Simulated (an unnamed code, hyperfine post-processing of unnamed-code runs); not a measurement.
# Hyperfine shifts in Li2FeSiO4 from spin-polarised DFT, part 2 of 2

Wanted: contact shifts and dipolar anisotropies of 7Li, 29Si and 17O in paramagnetic Li2FeSiO4 at 340 K.

DFT, PBEsol+U, plane-wave PAW, default files, collinear spin, scalar-relativistic.

So far: The starting structure; Saturated spin state.

## Step 3: Spin flips

Above the ordering point the moments are not free: their couplings set the Weiss constant, which scales every shift. Reversing one ion measures these couplings, and shows at once how much of each shift that ion sends.

Input file input.yaml:

```yaml
crystal:
  lattice:
    - [4.9072884107, 0.0, 0.0]
    - [0.0, 6.26626978, 0.0]
    - [-0.0005978581, 0.0, 5.275972012]
  atoms:
    - { symbol: Fe, position: [0.4361467332, 0.0, 0.8222605367], spin: -3.3 }
    - { symbol: Fe, position: [0.9362278788, 0.5, 0.1777465686], spin: 3.3 }
    - { symbol: Si, position: [0.4504359568, 0.5, 0.8304966095] }
    - { symbol: Si, position: [0.9504323445, 0.0, 0.1695053796] }
    - { symbol: O, position: [0.8386443666, 0.2148928816, 0.3157499878] }
    - { symbol: O, position: [0.3386105288, 0.7148922765, 0.6842525591] }
    - { symbol: O, position: [0.3386105288, 0.2851077235, 0.6842525591] }
    - { symbol: O, position: [0.8386443666, 0.7851071184, 0.3157499878] }
    - { symbol: O, position: [0.8524145534, 0.0, 0.8709787547] }
    - { symbol: O, position: [0.352445788, 0.5, 0.1290138067] }
    - { symbol: O, position: [0.784597553, 0.5, 0.820010591] }
    - { symbol: O, position: [0.2846124321, 0.0, 0.1800073234] }
    - { symbol: Li, position: [0.9420287494, 0.2500663099, 0.668846118] }
    - { symbol: Li, position: [0.4420610878, 0.2499242637, 0.3311416775] }
    - { symbol: Li, position: [0.4420610878, 0.7500757363, 0.3311416775] }
    - { symbol: Li, position: [0.9420287494, 0.7499336901, 0.668846118] }
magnetization:
  spin_polarized: true
kpoints:
  mp_grid: { grid: [5, 4, 4] }
scf:
  lower_state_search: "off"
  occupations: { method: fermi_dirac, width: 0.02 }
hamiltonian:
  xc: pbesol
  hubbard: [{ species: Fe, l: d, u_eff: 4 }]
output:
  efg:
    contact_densities: true
    quadrupole_moments_barn: { O: -0.02558, Li: -0.0401 }
  forces: false
```

Command:

```sh
$ dft run input.yaml --threads 4 --pin off --max-ram 8192MiB --backend cpu --events-out ev --progress --plain --runs-dir out
```

What it wrote:

```text
[a pick of lines, long numbers rounded; other set-up, energy and force rows are left out]
[...]
atom   1  Fe V_zz =   -14.386715   η = 0.9161   by run symmetry: allowed
[...]
atom   2  Fe V_zz =   -14.392382   η = 0.9159   by run symmetry: allowed
[...]
atom   3  Si V_zz =    +0.321214   η = 0.4047   by run symmetry: allowed
[...]
atom   4  Si V_zz =    +0.320406   η = 0.4019   by run symmetry: allowed
[...]
atom   5  O  V_zz =    +5.080604   η = 0.5364   by run symmetry: allowed   C_q = -3.1425 MHz
[...]
atom   6  O  V_zz =    +5.080379   η = 0.5359   by run symmetry: allowed   C_q = -3.1423 MHz
[...]
atom   7  O  V_zz =    +5.080379   η = 0.5359   by run symmetry: allowed   C_q = -3.1423 MHz
[...]
atom   8  O  V_zz =    +5.080604   η = 0.5364   by run symmetry: allowed   C_q = -3.1425 MHz
[...]
atom   9  O  V_zz =    +4.436856   η = 0.7648   by run symmetry: allowed   C_q = -2.7443 MHz
[...]
atom  10  O  V_zz =    +4.438613   η = 0.7638   by run symmetry: allowed   C_q = -2.7454 MHz
[...]
atom  11  O  V_zz =    +3.988617   η = 0.8143   by run symmetry: allowed   C_q = -2.4670 MHz
[...]
atom  12  O  V_zz =    +3.989674   η = 0.8140   by run symmetry: allowed   C_q = -2.4677 MHz
[...]
atom  13  Li V_zz =    +0.034525   η = 0.7573   by run symmetry: allowed   C_q = -0.0335 MHz
[...]
atom  14  Li V_zz =    +0.034439   η = 0.7552   by run symmetry: allowed   C_q = -0.0334 MHz
[...]
atom  15  Li V_zz =    +0.034439   η = 0.7552   by run symmetry: allowed   C_q = -0.0334 MHz
[...]
atom  16  Li V_zz =    +0.034525   η = 0.7573   by run symmetry: allowed   C_q = -0.0335 MHz
[...]
Occupation matrices written to <dir>
```

Elapsed: 68 s, on 4 threads of Arm Neoverse N1, shared host; peak memory 1 GiB.

The parallel state has -15451.5175 eV at zero smearing. Each flip reverses one ion with all its periodic images. It gives an energy and, by half the change of the contact field, the share of that set of ions in each shift at 340 K (ppm; atoms of one site can get unlike shares):

| atom reversed | energy (eV) | change (meV) | Li | Si | O(1) | O(2) | O(3) |
| --- | --- | --- | --- | --- | --- | --- | --- |
| Fe1 | -15451.5198 | -2.4 | -4.4 / 48 | -195 / 3620 | 433 / 7370 | 271 / 12100 | 313 / 10600 |
| Fe2 | -15451.5198 | -2.4 | -4.4 / 48 | -195 / 3620 | 434 / 7370 | 271 / 12100 | 313 / 10600 |

In mean-field theory Θ = ΔE (S + 1) / (6 S k_B), as a plain mean over the flips, not weighted by how often each ion occurs: Θ = -7 K. Couplings between an ion and its own images are missing, and in this cell images lie no farther than 1.2 times the shortest distance between magnetic ions, so couplings that may matter are lost and this Θ is not relied on. Θ = 0 is used for the shifts.

## Step 4: Other levels of theory

Spin transfer to the ligands hangs on how far the functional delocalises the open shell, so other levels show how much the fields depend on it.

Contact fields (T) with all moments parallel; times on 4 threads of Arm Neoverse N1, shared host.

| level | moment (μB) | time | Li | Si | O(1) | O(2) | O(3) |
| --- | --- | --- | --- | --- | --- | --- | --- |
| PBEsol +U Fe 4 eV | 8.00 | 87 s | 0.0110 | 0.867 | 1.97 | 3.14 | 2.75 |
| PBEsol | 8.00 | 60 s | 0.0285 | 0.606 | 2.57 | 4.00 | 3.25 |
| PBEsol +U Fe 3 eV | 8.00 | 70 s | 0.0142 | 0.858 | 2.14 | 3.34 | 2.91 |

## Step 5: From fields to shifts

The shift is δ = B · g μB (S + 1) / (3 k_B (T − Θ)) with g = 2; at 340 K and Θ = 0 K one tesla gives 3951 ppm. The anisotropy is a sum over point dipoles on the Fe ions, scaled alike; on atoms bound to Fe, spin in their own p shell adds an anisotropy that this leaves out.

| site | nucleus | δ_iso (ppm) | reduced anisotropy (ppm) | asymmetry |
| --- | --- | --- | --- | --- |
| Li | 7Li | 44 | 526 | 0.96 |
| Si | 29Si | 3420 | -561 | 0.82 |
| O(1) | 17O | 7800 | 3390 | 0.11 |
| O(2) | 17O | 12400 | 3760 | 0.19 |
| O(3) | 17O | 10900 | 3110 | 0.12 |

The reduced anisotropy is δ_zz − δ_iso, with zz the principal value farthest from δ_iso. The Weiss constant adds its own doubt: exchange couplings from semilocal functionals with a U can miss even their sign, and a Θ lower by 100 K would lower every shift by 23 %.

7Li MAS at 11.7 T (193.6 MHz), 62.5 kHz, 340 K; contact and dipolar shift alone, no orbital or quadrupolar part; lines under 1.5 % of the strongest are left out. NMR lines, with heights relative to the strongest:

| position (ppm) | label | intensity |
| --- | --- | --- |
| -602.1 | Li -2 | 5.6 |
| -279.2 | Li -1 | 28 |
| 43.6 | Li centre | 100 |
| 366.4 | Li +1 | 27 |
| 689.2 | Li +2 | 5.9 |

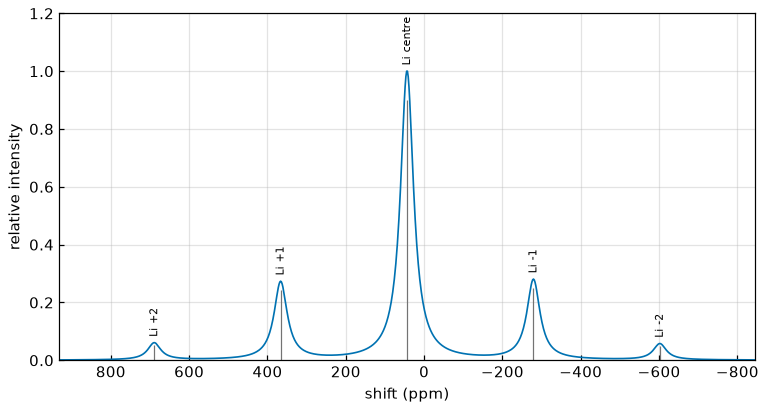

The NMR spectrum, broadened with Lorentzians of width 40 ppm; bars mark the lines.

## Step 6: Results

```json
{"spin of Fe": "2.00", "Weiss constant, mean field (rough, not used)": "-7 K", "7Li contact shift at 340 K, Θ = 0 K": "44 ppm", "29Si contact shift at 340 K, Θ = 0 K": "3420 ppm", "17O contact shift at 340 K, Θ = 0 K": "7800, 12400, 10900 ppm"}
```

**Reading.** At 340 K the Fe moments shift 7Li on Li by 44 ppm, 29Si on Si by 3420 ppm, 17O on O(1) by 7800 ppm, 17O on O(2) by 12400 ppm and 17O on O(3) by 10900 ppm, scaled with a pure Curie law. No measured Weiss constant is at hand, and the one from single flips is too rough to scale with, so the shifts are given for a pure Curie law; each 30 K of Θ would move them by about 9 %. Over the levels shown that keep the moment, the field at Li runs from 0.0110 T (PBEsol +U Fe 4 eV) to 0.0285 T (PBEsol). 2 further runs of this session (trial settings, or flips that did not finish) are not shown. All this holds only well above the ordering temperature and the strongest exchange, neither of which is computed. The orbital (chemical) shift and the pseudocontact shift from g anisotropy are not included. The moment is taken as spin only; Fe in this state can carry an orbital part, which raises the real effective moment. For anions bound to the magnetic ion the point-dipole anisotropy lacks the spin in their own p orbitals, and their lines are broad and relax fast. On O(1) total and valence fields differ by over a quarter of the total (by up to 0.28 times the total); that core part hangs on the functional and on the program's treatment of the cores, and where it exceeds the total neither size nor sign of the shift is settled. The dipole sum is for a spherical crystallite; bulk susceptibility, which broadens real lines, and quadrupolar couplings are left out.

[Logs are printed without paths, hosts, clocks, repeated set-up lines and the standing remarks that a program may print on its own settings, such as how far it seeks lower states.]

[Hosts, paths, dates, database ids (printed as entryN), source tags and the programs' standing remarks are cut or masked in the printed files.]
